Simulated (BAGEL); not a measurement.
**HF (hydrogen fluoride) at HF/3-21G (density fitting with qzvpp-jkfit)**

What is the energy change on altering one bond length of HF (hydrogen fluoride) at HF/3-21G (density fitting with qzvpp-jkfit)? 

The calculation is run with BAGEL 1.2.2.

20 further runs of the same task are left out: 20 set aside as unsound or not needed.

**What was measured.**

From NIST CCCBDB, for the gas: dipole moment 1.82 D.

The results are compared with them further down.

**1. The system as given**

HF has 2 atoms, charge 0, and is taken as a singlet. SMILES: `F`. The coordinates come from a PBE0-D4/def2-TZVP relaxation.

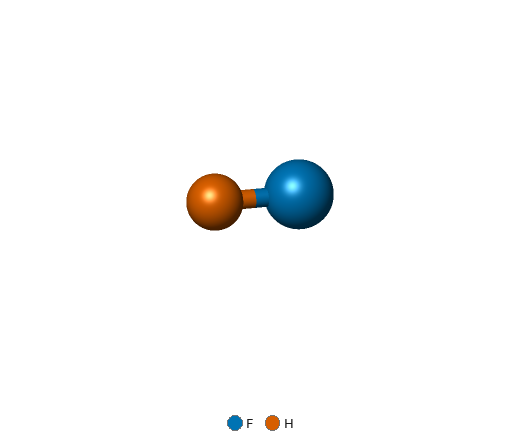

The structure, seen from a chosen angle (fluorine blue, hydrogen orange).

**2. A single-point energy at HF/3-21G (density fitting with qzvpp-jkfit)**

Contents of input.json:

```json
{ "bagel": [

{
  "title": "molecule",
  "basis": "3-21g",
  "df_basis": "qzvpp-jkfit",
  "angstrom": true,
  "geometry": [
    { "atom": "F", "xyz": [      -0.390000,       0.144600,      -0.196400 ] },
    { "atom": "H", "xyz": [       0.390000,      -0.144600,       0.196400 ] }
  ]
},

{ "title": "hf" },

{ "title": "print", "file": "orbitals.molden", "orbitals": true }

]}
```

The run is started by

```bash
$ BAGEL_NUM_THREADS=1 BAGEL input.json > input.out
```

What it wrote:

```text
* using 1 threads per process

  ===============================================================
  ===============================================================

  *** Geometry ***

  { "atom" : "F", "xyz" : [     -0.736993,      0.273254,     -0.371142 ] },
  { "atom" : "H", "xyz" : [      0.736993,     -0.273254,      0.371142 ] },

  Number of auxiliary basis functions:       95

  Since a DF basis is specified, we compute 2- and 3-index integrals:
    o Being stored without compression. Storage requirement is 0.000 GB

  Number of basis functions:       11
  Number of electrons      :       10

    * METHOD: MOLECULE                             0.01

  *** RHF ***

  === Nuclear Repulsion ===
     5.1769523111

      * DIIS with orbital gradients will be used.

  === RHF iteration (3-21g) ===
      0        -99.39232144          0.08943025           0.00
      1        -99.44788519          0.03727338           0.00
      2        -99.45950319          0.00456387           0.00
      3        -99.45980325          0.00051616           0.00
      4        -99.45980986          0.00005010           0.00
      5        -99.45980993          0.00000645           0.00
      6        -99.45980993          0.00000045           0.00
      7        -99.45980993          0.00000003           0.00
      8        -99.45980993          0.00000001           0.00
    * SCF iteration converged.

    * Permanent dipole moment:
           (   -0.719876,     0.266908,    -0.362522) a.u.

    * METHOD: HF                                   0.02

    * METHOD: PRINT                                0.00

  ===============================================================
```

Run time: 0.2 s. Hardware: 1 thread of Intel Xeon 6975P-C (Granite Rapids), shared host.

**3. The distorted shape at the same level**

input.json, as its differences from that of step 2:

```diff
@@ -8,3 +8,3 @@
   "geometry": [
-    { "atom": "F", "xyz": [      -0.390000,       0.144600,      -0.196400 ] },
+    { "atom": "F", "xyz": [      -0.507038,       0.187994,      -0.255339 ] },
     { "atom": "H", "xyz": [       0.390000,      -0.144600,       0.196400 ] }
```

The run is started by

```bash
$ BAGEL_NUM_THREADS=1 BAGEL input.json > input.out
```

What it wrote:

```text
* using 1 threads per process

  ===============================================================
  ===============================================================

  *** Geometry ***

  { "atom" : "F", "xyz" : [     -0.958163,      0.355257,     -0.482521 ] },
  { "atom" : "H", "xyz" : [      0.736993,     -0.273254,      0.371142 ] },

  Number of auxiliary basis functions:       95

  Since a DF basis is specified, we compute 2- and 3-index integrals:
    o Being stored without compression. Storage requirement is 0.000 GB

  Number of basis functions:       11
  Number of electrons      :       10

    * METHOD: MOLECULE                             0.01

  *** RHF ***

  === Nuclear Repulsion ===
     4.5015073297

      * DIIS with orbital gradients will be used.

  === RHF iteration (3-21g) ===
      0        -99.36473210          0.09515481           0.00
      1        -99.43096081          0.04394065           0.00
      2        -99.44751314          0.00584544           0.00
      3        -99.44810618          0.00053490           0.00
      4        -99.44811357          0.00007565           0.00
      5        -99.44811372          0.00000920           0.00
      6        -99.44811372          0.00000054           0.00
      7        -99.44811372          0.00000005           0.00
      8        -99.44811372          0.00000001           0.00
    * SCF iteration converged.

    * Permanent dipole moment:
           (   -0.752909,     0.279156,    -0.379157) a.u.

    * METHOD: HF                                   0.02

    * METHOD: PRINT                                0.00

  ===============================================================
```

It took 0.22 s on 1 thread of Intel Xeon 6975P-C (Granite Rapids), shared host.

**4. What came out**

At HF/3-21G (density fitting with qzvpp-jkfit):

```
                                                         quantity         value
                                        first shape: total energy  -99.45981 Eh
                                       first shape: dipole moment        2.16 D
                                         first shape: HOMO energy     -16.29 eV
                                         first shape: LUMO energy       7.31 eV
                                       first shape: HOMO–LUMO gap      23.60 eV
                                    distorted shape: total energy  -99.44811 Eh
                                   distorted shape: dipole moment        2.26 D
                                     distorted shape: HOMO energy     -16.07 eV
                                     distorted shape: LUMO energy       5.88 eV
                                   distorted shape: HOMO–LUMO gap      21.95 eV
energy change with the F1–H2 bond stretched from 0.920 to 1.058 Å      0.318 eV
```

**Reading.** With the F1–H2 bond stretched from 0.920 to 1.058 Å the energy rises by 0.32 eV (30.7 kJ/mol). The first shape isn't relaxed at this level, so the change isn't measured from a minimum. The measured dipole moment is 1.82 D (NIST CCCBDB); the computed value is 0.34 D (19 %) too high.
